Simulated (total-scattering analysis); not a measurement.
# Cooling Si: from the melt to an amorphous solid

Shown are two simulated samples of Si that differ in temperature. The method: classical molecular dynamics, modified Tersoff potential (Kumagai, Izumi, Hara and Sakai, Comput. Mater. Sci. 39, 457 (2007)). Each curve is an average over some 8 ps. The melt was made from a random start and cooled at 50 K/ps.

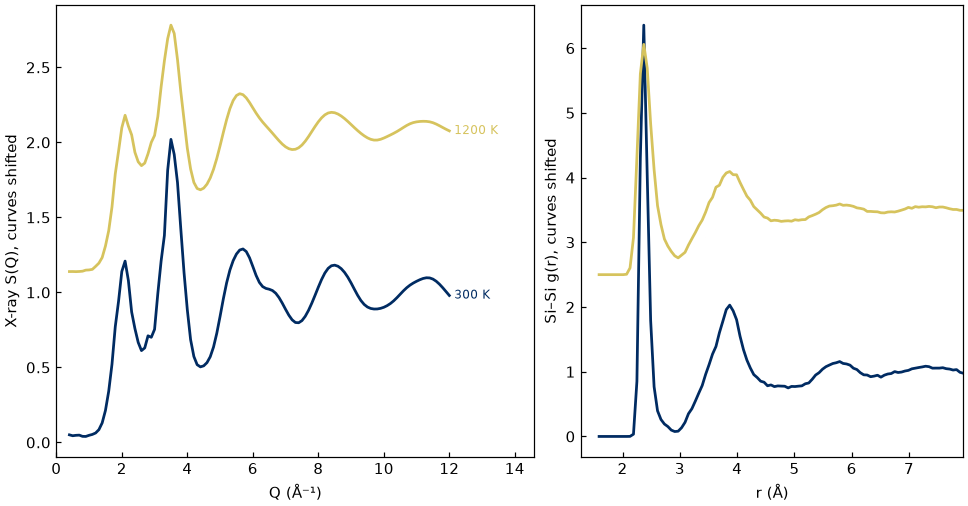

| temperature (K) | density (g/cm³) | highest peak of S(Q) (Å⁻¹) | S there | Si–Si distance (Å) | Si around Si up to 3 Å |
| --- | --- | --- | --- | --- | --- |
| 300 | 2.38 | 3.50 | 2.02 | 2.36 | 4.3 |
| 1200 | 2.39 | 3.51 | 1.69 | 2.38 | 4.7 |

On cooling from 1200 to 300 K the highest peak of S(Q) grows from 1.69 to 2.02: the colder the sample, the sharper its local order. At 300 K the atoms hardly diffuse any more, yet the curve still looks like a liquid's: broad waves and no sharp lines. That is what marks an amorphous solid. So fast a quench leaves no time for crystals; at ordinary rates they may well form.

The run (LAMMPS, dynamics of 91702 steps in all, Si, 800 atoms) took 5.9 min on 1 thread of AMD EPYC 9R14 (Zen 4), shared host.
